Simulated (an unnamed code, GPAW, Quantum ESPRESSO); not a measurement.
# Bands by layer and vacuum level of monolayer HgIBr, part 3 of 9

How far below the vacuum do the levels of monolayer HgIBr lie, and where along the normal do they sit? Spin–orbit coupling is left out of the bands unless a step names it.

unnamed code, Quantum ESPRESSO 7.5 and GPAW 26.7.0; DFT, LDA, plane-wave PAW, default files, scalar-relativistic (the session's first sound run).

So far, gap on the k-mesh (eV): step 2 (the crystal that the slab is cut from) 2.06.

## Step 4: Layer-resolved bands, DOS and potential (continued)

Peaks of A(k,E) at the labelled points: for each region the eleven nearest the zero at most, each over 6 % of that point's highest, and the highest may be left out; weight and spread sum the levels within three half widths or 0.3 eV, so near peaks share levels. Peaks of the spectral function, the first 40 of 163 rows:

| point | weight on | E (eV) | A (1/eV) | weight near the peak | rms spread of levels (eV) |
| --- | --- | --- | --- | --- | --- |
| S | total | -5.92 | 6.795 | 2 | 0.115 |
| S | total | -5.68 | 6.808 | 2 | 0.115 |
| S | total | -5.28 | 11.48 | 2 | 0.016 |
| S | total | -3.84 | 6.36 | 1 | 0 |
| S | total | -2.46 | 6.351 | 1 | 0 |
| S | total | -2.02 | 6.457 | 1 | 0 |
| S | total | -0.72 | 6.322 | 1 | 0 |
| S | total | -0.34 | 6.606 | 1 | 0 |
| S | total | 0 | 6.539 | 1 | 0 |
| S | total | 2.7 | 6.26 | 1 | 0 |
| S | total | 4.88 | 6.359 | 1 | 0 |
| S | top | -6.32 | 0.471 | 0.076 | 0 |
| S | top | -3.84 | 0.976 | 0.154 | 0 |
| S | top | -2.46 | 1.507 | 0.237 | 0 |
| S | top | -2.02 | 1.63 | 0.253 | 0 |
| S | top | -0.72 | 0.762 | 0.115 | 0 |
| S | top | -0.34 | 2.317 | 0.353 | 0 |
| S | top | 0 | 2.748 | 0.423 | 0 |
| S | top | 2.7 | 1.651 | 0.264 | 0 |
| S | top | 4.88 | 1.541 | 0.242 | 0 |
| S | middle | -5.92 | 6.084 | 1.763 | 0.115 |
| S | middle | -5.68 | 5.889 | 1.763 | 0.115 |
| S | middle | -5.28 | 10.55 | 1.842 | 0.016 |
| S | middle | -3.84 | 3.515 | 0.552 | 0 |
| S | middle | -2.46 | 1.628 | 0.255 | 0 |
| S | middle | -2.02 | 1.912 | 0.296 | 0 |
| S | middle | -0.72 | 1.346 | 0.211 | 0 |
| S | middle | -0.34 | 1.987 | 0.304 | 0 |
| S | middle | 0 | 1.39 | 0.21 | 0 |
| S | middle | 2.7 | 2.351 | 0.376 | 0 |
| S | middle | 4.88 | 2.545 | 0.4 | 0 |
| S | bottom | -6.32 | 0.559 | 0.09 | 0 |
| S | bottom | -3.84 | 0.8 | 0.126 | 0 |
| S | bottom | -2.46 | 1.906 | 0.301 | 0 |
| S | bottom | -2.02 | 1.862 | 0.288 | 0 |
| S | bottom | -0.72 | 3.029 | 0.486 | 0 |
| S | bottom | -0.34 | 1.364 | 0.202 | 0 |
| S | bottom | 0 | 1.205 | 0.182 | 0 |
| S | bottom | 2.7 | 1.309 | 0.209 | 0 |
| S | bottom | 4.88 | 1.055 | 0.166 | 0 |

The DOS has structure finer than the step of the table below, so its rows give means over 2 eV, whole bins alone (the curve runs from -15.6 to 8.12 eV). Peaks (eV: height): total -13.7: 7.98, -5.8: 13.2, -5.4: 14.8, -0.4: 10.2; Hg 5d -6.3: 5.21, -5.8: 12.5, -5.4: 14.5; Br 4p -2.0: 3.17, -0.7: 3.19, -0.4: 3.52, 2.8: 1.09; I 5p -3.9: 0.919, -2.0: 2.79, -0.4: 6.20, 2.8: 1.34; I 5s -11.6: 6.39.

* holds the states left over by the projection beside any projected weight of its own. DOS against E, zero at the valence-band maximum; means over each step; 7 of 8 lines; values in states/eV/cell:

| E (eV) | total | Hg 5d | Br 4p | I 5p | I 5s | Hg 6s | Hg 6p* |
| --- | --- | --- | --- | --- | --- | --- | --- |
| -14 | 1.000 | 0.0297 | 0.00392 | 0.00142 | 0.00372 | 0.0413 | 3.5e-4 |
| -12 | 1.000 | 0.0303 | 0.00122 | 0.00513 | 0.918 | 0.0278 | 0.00266 |
| -10 | 0 | 0 | 0 | 0 | 0 | 0 | 0 |
| -8 | 0 | 0 | 0 | 0 | 0 | 0 | 0 |
| -6 | 5.00 | 4.60 | 0.162 | 0.130 | 0.0410 | 0.0202 | 0.00979 |
| -4 | 1.00 | 0.138 | 0.191 | 0.207 | 0.0178 | 0.428 | 0.00532 |
| -2 | 2.29 | 0.0532 | 1.20 | 0.953 | 0.00431 | 0.00469 | 0.0720 |
| 0 | 2.71 | 0.112 | 1.17 | 1.39 | 9.5e-4 | 0.0210 | 0.0181 |
| 2 | 0.819 | 0.0217 | 0.174 | 0.215 | 0.00970 | 0.346 | 0.0410 |
| 4 | 0.580 | 0.00445 | 0.0409 | 0.0506 | 0.00205 | 0.0797 | 0.400 |
| 6 | 2.22 | 0.00133 | 0.0213 | 0.0227 | 3.6e-4 | 0.00873 | 2.16 |

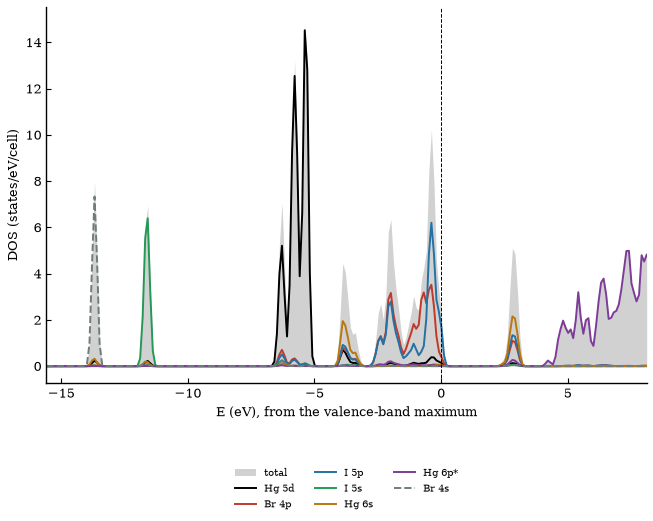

DOS against E.

This run's widths, added to any smearing of the DOS itself: Gaussian 0.1 eV, Lorentzian 0.05 eV plus 0.08 an eV of depth. The intensity by binding energy, zero at the valence-band maximum; values in % of the maximum within 13 eV:

| binding energy (eV) | 21.2 eV | 60 eV | 1253.6 eV | 1486.7 eV | 8047.8 eV |
| --- | --- | --- | --- | --- | --- |
| 0 | 28.9 | 4.02 | 16.1 | 15.3 | 16.7 |
| 2 | 51.1 | 4.23 | 25.4 | 23.7 | 22.1 |
| 4 | 10.1 | 8.76 | 13.9 | 13.6 | 17.5 |
| 6 | 18.0 | 71.3 | 73.1 | 72.9 | 73.5 |
| 8 | 0.730 | 2.52 | 2.86 | 2.85 | 3.21 |
| 10 | 0.217 | 0.904 | 1.82 | 1.77 | 3.08 |
| 12 | - | 1.89 | 7.82 | 7.54 | 16.5 |
| 14 | - | 1.49 | 8.07 | 7.79 | 15.4 |

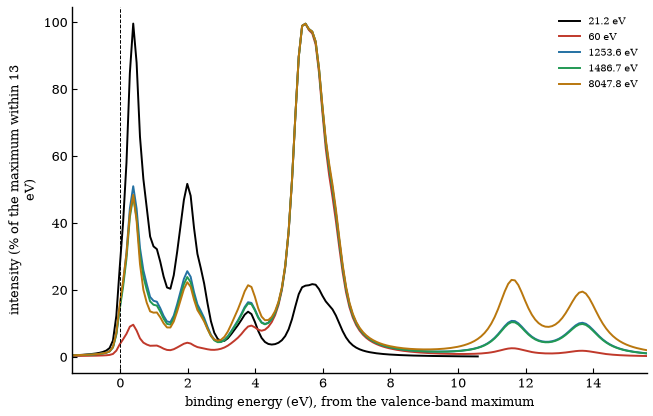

Intensity against binding energy.

Maxima picked by a test of local sharpness, so broad peaks and shoulders can be missing; peaks within 0.45 eV of a curve's cut are left out. Valence peaks, by row:

| photon energy (eV) | binding energy (eV) | height (% of the maximum within 13 eV) | main shell | its share (%) |
| --- | --- | --- | --- | --- |
| 21.2 | 5.709 | 21.84 | Hg 5d | 81.5 |
| 21.2 | 3.809 | 13.59 | Br 4p | 44.1 |
| 21.2 | 2.009 | 52.04 | Br 4p | 56.45 |
| 21.2 | 0.4089 | 100 | I 5p | 56.53 |
| 60 | 5.459 | 100 | Hg 5d | 99.84 |
| 60 | 3.859 | 9.43 | Hg 5d | 94.05 |
| 60 | 2.009 | 4.282 | Hg 5d | 56.81 |
| 60 | 0.3589 | 9.827 | Hg 5d | 59.32 |
| 1254 | 13.66 | 10.24 | Br 4s | 85.97 |
| 1254 | 11.61 | 10.86 | I 5s | 82.03 |
| 1254 | 5.459 | 100 | Hg 5d | 98.31 |
| 1254 | 3.809 | 16.55 | Hg 5d | 51.76 |
| 1254 | 2.009 | 25.79 | Br 4p | 47.9 |
| 1254 | 0.3589 | 51.06 | I 5p | 54.92 |
| 1487 | 13.66 | 9.889 | Br 4s | 85.71 |
| 1487 | 11.61 | 10.47 | I 5s | 81.69 |
| 1487 | 5.459 | 100 | Hg 5d | 98.42 |
| 1487 | 3.809 | 16.16 | Hg 5d | 53.07 |
| 1487 | 2.009 | 24.04 | Br 4p | 46.25 |
| 1487 | 0.3589 | 48.02 | I 5p | 55.6 |
| 8048 | 13.66 | 19.57 | Br 4s | 87.87 |
| 8048 | 11.61 | 23.18 | I 5s | 87.37 |
| 8048 | 5.459 | 100 | Hg 5d | 97.93 |
| 8048 | 3.809 | 21.65 | Hg 5d | 39.42 |
| 8048 | 2.009 | 22.5 | I 5p | 56.56 |
| 8048 | 0.3589 | 48.73 | I 5p | 68.29 |

From the valence-band maximum. Table of planar mean, electrostatic potential by z:

| z (Å) | planar mean, electrostatic potential (eV) |
| --- | --- |
| 0 | 6.79 |
| 1 | 7.04 |
| 2 | 7.04 |
| 3 | 7.04 |
| 4 | 7.04 |
| 5 | 7.04 |
| 6 | 6.89 |
| 7 | 3.31 |
| 8 | -2.92 |
| 9 | -3.11 |
| 10 | -1.17 |
| 11 | 0.952 |
| 12 | 5.54 |
| 13 | 6.49 |
| 14 | 6.53 |
| 15 | 6.54 |
| 16 | 6.54 |
| 17 | 6.54 |
| 18 | 6.68 |

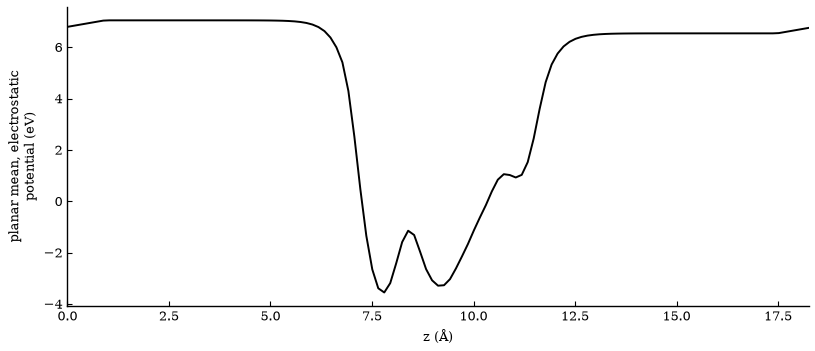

Planar mean, electrostatic potential, plotted against z.

The intensity has structure finer than the step of the table below, so its rows give means over 2 eV, whole bins alone (the curve runs from -15.6 to 1.42 eV). Peaks (eV: height): Br K-beta valence -1.1: 100.0; Br K-beta valence, E along x -1.3: 93.9; Br K-beta valence, E along y -1.0: 105; Br K-beta valence, E along z -0.9: 103; Br L3-N1 -13.7: 100.0.

Shapes are the site's partial DOS without matrix elements, which overweights lines from ligand s bands. Intensity against emission energy less the core level's binding energy, zero at the valence-band maximum; means over each step; values in % of the unpolarised maximum:

| emission energy less the core level's binding energy (eV) | Br K-beta valence | Br K-beta valence, E along x | Br K-beta valence, E along y | Br K-beta valence, E along z | Br L3-N1 |
| --- | --- | --- | --- | --- | --- |
| -14 | 1.88 | 1.91 | 1.81 | 1.93 | 80.4 |
| -12 | 2.68 | 2.75 | 2.60 | 2.69 | 37.4 |
| -10 | 4.29 | 4.51 | 4.17 | 4.20 | 9.81 |
| -8 | 8.74 | 9.54 | 8.30 | 8.39 | 5.16 |
| -6 | 18.7 | 20.3 | 17.9 | 17.8 | 5.99 |
| -4 | 38.3 | 40.7 | 37.6 | 36.7 | 3.76 |
| -2 | 84.3 | 83.8 | 86.4 | 82.9 | 1.95 |
| 0 | 74.2 | 65.3 | 77.8 | 79.5 | 0.968 |

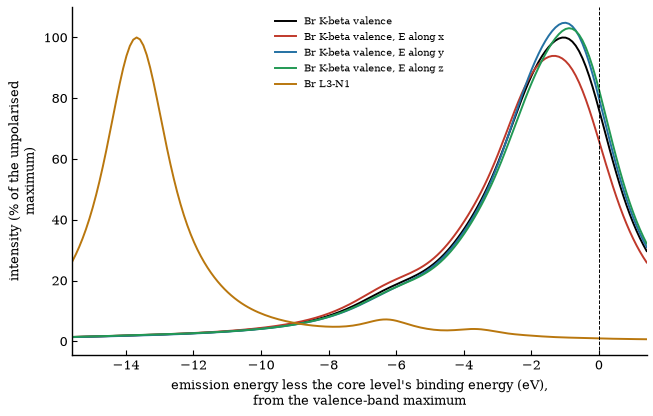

Intensity, plotted against emission energy less the core level's binding energy.

Shapes are the site's partial DOS without matrix elements, which overweights lines from ligand s bands. Emission peaks, by row:

| line | energy (eV) | height (%) |
| --- | --- | --- |
| Br K-beta valence | -1.059 | 100 |
| Br K-beta valence, E along x | -1.309 | 93.95 |
| Br K-beta valence, E along y | -1.009 | 104.9 |
| Br K-beta valence, E along z | -0.8589 | 103.1 |
| Br L3-N1 | -13.66 | 100 |
| Br L3-N1 | -6.309 | 7.203 |

The broadened DOS, unweighted empty DOS has structure finer than the step of the table below, so its rows give means over 1 eV, whole bins alone (the curve runs from -0.934 to 7.47 eV). Peaks (eV: height): 2.9: 3.06.

Table of broadened DOS, unweighted empty DOS by E, zero at the valence-band maximum; means over each step:

| E (eV) | broadened DOS, unweighted empty DOS (states/eV/cell) |
| --- | --- |
| 1 | 0 |
| 2 | 0.194 |
| 3 | 1.79 |
| 4 | 0.168 |
| 5 | 1.58 |
| 6 | 2.21 |

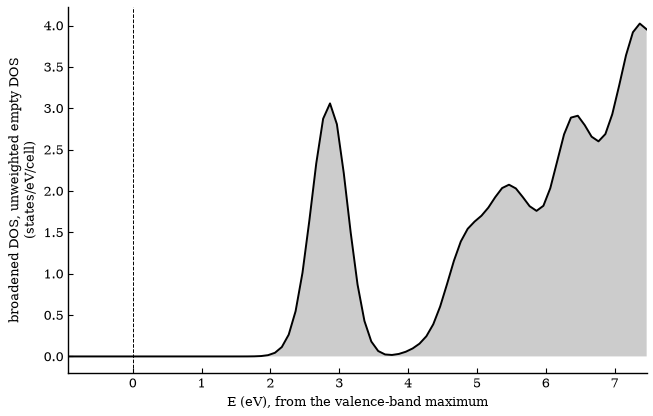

Broadened DOS, unweighted empty DOS, plotted against E.

Recipe: projected DOS times atomic cross section and asymmetry factor (linear light, 10° from the polarisation), occupied states only, Fermi edge at 77 K, a Lorentzian width of 0.05 eV growing by 0.08 eV per eV of binding energy, and a resolution of 0.1 eV. Each atom is damped by exp[−depth/(λ cos θ)], θ = 0° from the normal, λ from the universal curve. Curves are cut 10 eV under the photon energy, above any shell that the free atom's threshold puts out of reach, or at the lower edge of the window: 10.6 eV at 21.2 eV, 15.6 eV at 60 eV, 15.6 eV at 1253.6 eV, 15.6 eV at 1486.7 eV and 15.6 eV at 8047.8 eV. A star in tables and legends marks shells that hold the states left over by the projection (0.8 % of the filled ones), a stand-in for orbitals that the files don't project on. Matrix elements of the solid and inelastic losses aren't modelled, nor non-dipole terms, which matter above 3 keV.

How the area divides among the shells (%):

| shell | 21.2 eV | 60 eV | 1253.6 eV | 1486.7 eV | 8047.8 eV |
| --- | --- | --- | --- | --- | --- |
| I 5s | 0.0 | 1.5 | 6.0 | 5.9 | 12.1 |
| I 5p | 37.3 | 2.0 | 12.0 | 11.6 | 12.6 |
| Hg 6s | 0.2 | 0.0 | 1.0 | 1.0 | 2.9 |
| Hg 5d | 17.5 | 94.3 | 61.9 | 63.3 | 54.7 |
| Br 4s | 0.0 | 1.2 | 6.8 | 6.7 | 11.8 |
| Br 4p | 44.8 | 0.9 | 12.4 | 11.4 | 5.8 |

Cross sections used, in Mb an electron:

| shell | 21.2 eV | 60 eV | 1253.6 eV | 1486.7 eV | 8047.8 eV |
| --- | --- | --- | --- | --- | --- |
| I 5s | - | 0.063 | 0.0013 | 9.6e-4 | 3.8e-5 |
| I 5p | 1.9 | 0.062 | 0.0010 | 7.5e-4 | 1.8e-5 |
| Hg 6s | 0.13 | 0.013 | 4.3e-4 | 3.3e-4 | 1.7e-5 |
| Hg 5d | 1.9 | 1.6 | 0.0038 | 0.0028 | 4.7e-5 |
| Br 4s | - | 0.093 | 0.0017 | 0.0013 | 3.9e-5 |
| Br 4p | 3.2 | 0.057 | 0.0013 | 8.7e-4 | 9.9e-6 |

Regions along c: top from 10.5 to 14.9 Å, middle from 8.3 to 10.1 Å, bottom from 3.5 to 7.9 Å. The top region's edge passes close to a layer, so the weights are only a guide.

States with weight above 0.08 nearest the zero at S of the zone, within the window kept, -6.4 to 6.5 eV (levels that the program groups as degenerate share a row):

| E (eV) | weight, total | weight, top | weight, middle | weight, bottom |
| --- | --- | --- | --- | --- |
| -5.30 | 1.00 | 0.01 | 0.93 | 0.01 |
| -5.27 | 1.00 | 0.02 | 0.92 | 0.01 |
| -3.84 | 1.00 | 0.15 | 0.55 | 0.13 |
| -2.47 | 1.00 | 0.24 | 0.26 | 0.30 |
| -2.02 | 1.00 | 0.25 | 0.30 | 0.29 |
| -0.73 | 1.00 | 0.12 | 0.21 | 0.49 |
| -0.34 | 1.00 | 0.35 | 0.30 | 0.20 |
| 0.00 | 1.00 | 0.42 | 0.21 | 0.18 |
| 2.69 | 1.00 | 0.26 | 0.38 | 0.21 |
| 4.88 | 1.00 | 0.24 | 0.40 | 0.17 |

States with weight above 0.08 nearest the zero at Γ of the zone, within the window kept, -6.4 to 6.5 eV (levels that the program groups as degenerate share a row):

| E (eV) | weight, total | weight, top | weight, middle | weight, bottom |
| --- | --- | --- | --- | --- |
| -5.31 | 1.00 | 0.01 | 0.94 | 0.01 |
| -3.24 | 1.00 | 0.18 | 0.51 | 0.17 |
| -1.59 | 1.00 | 0.25 | 0.24 | 0.31 |
| -0.66 | 1.00 | 0.00 | 0.15 | 0.63 |
| -0.64 | 1.00 | 0.06 | 0.26 | 0.50 |
| -0.22 | 1.00 | 0.61 | 0.19 | 0.00 |
| -0.10 | 1.00 | 0.51 | 0.28 | 0.04 |
| 2.46 | 1.00 | 0.24 | 0.37 | 0.21 |
| 4.23 | 1.00 | 0.27 | 0.26 | 0.24 |
| 5.11 | 1.00 | 0.15 | 0.55 | 0.10 |

States with weight above 0.08 nearest the zero at N of the zone, within the window kept, -6.4 to 6.5 eV (levels that the program groups as degenerate share a row):

| E (eV) | weight, total | weight, top | weight, middle | weight, bottom |
| --- | --- | --- | --- | --- |
| -5.37 | 1.00 | 0.01 | 0.95 | 0.01 |
| -5.37 | 1.00 | 0.01 | 0.90 | 0.01 |
| -3.88 | 1.00 | 0.12 | 0.63 | 0.10 |
| -2.63 | 1.00 | 0.29 | 0.24 | 0.29 |
| -2.01 | 1.00 | 0.21 | 0.26 | 0.30 |
| -1.42 | 1.00 | 0.21 | 0.30 | 0.35 |
| -0.45 | 1.00 | 0.35 | 0.16 | 0.29 |
| -0.31 | 1.00 | 0.29 | 0.41 | 0.17 |
| 2.64 | 1.00 | 0.31 | 0.33 | 0.23 |
| 4.96 | 1.00 | 0.30 | 0.28 | 0.21 |

States with weight above 0.08 nearest the zero at P of the zone, within the window kept, -6.4 to 6.5 eV (levels that the program groups as degenerate share a row):

| E (eV) | weight, total | weight, top | weight, middle | weight, bottom |
| --- | --- | --- | --- | --- |
| -5.37 | 1.00 | 0.01 | 0.95 | 0.01 |
| -5.37 | 1.00 | 0.01 | 0.90 | 0.01 |
| -3.88 | 1.00 | 0.12 | 0.63 | 0.10 |
| -2.63 | 1.00 | 0.29 | 0.24 | 0.29 |
| -2.01 | 1.00 | 0.21 | 0.26 | 0.30 |
| -1.42 | 1.00 | 0.21 | 0.30 | 0.35 |
| -0.45 | 1.00 | 0.35 | 0.16 | 0.29 |
| -0.31 | 1.00 | 0.29 | 0.41 | 0.17 |
| 2.64 | 1.00 | 0.31 | 0.33 | 0.23 |
| 4.96 | 1.00 | 0.30 | 0.28 | 0.21 |

The largest force component on a free atom is 0.070 eV/Å. The relaxation held a dispersion term that this run leaves out, so the two needn't agree; the term doesn't enter the levels.

The run (unnamed code, SCF, states at listed k-points, fields at the nuclei and DOS, LDA, HgIBr, 3 atoms, k-mesh 6×6×1, cutoff 420 eV) took 7.1 s on 8 threads of Arm Neoverse V2, shared host.

(Continued in part 4 of 9.)

[Hosts, paths, dates, database ids (printed as entryN), source tags and the programs' standing remarks are cut or masked in the printed files.]

[Maps of the electrostatic potential energy from the unnamed code leave out the sawtooth potential of an applied field or a dipole correction, so their vacuum need not be flat; work functions include it.]
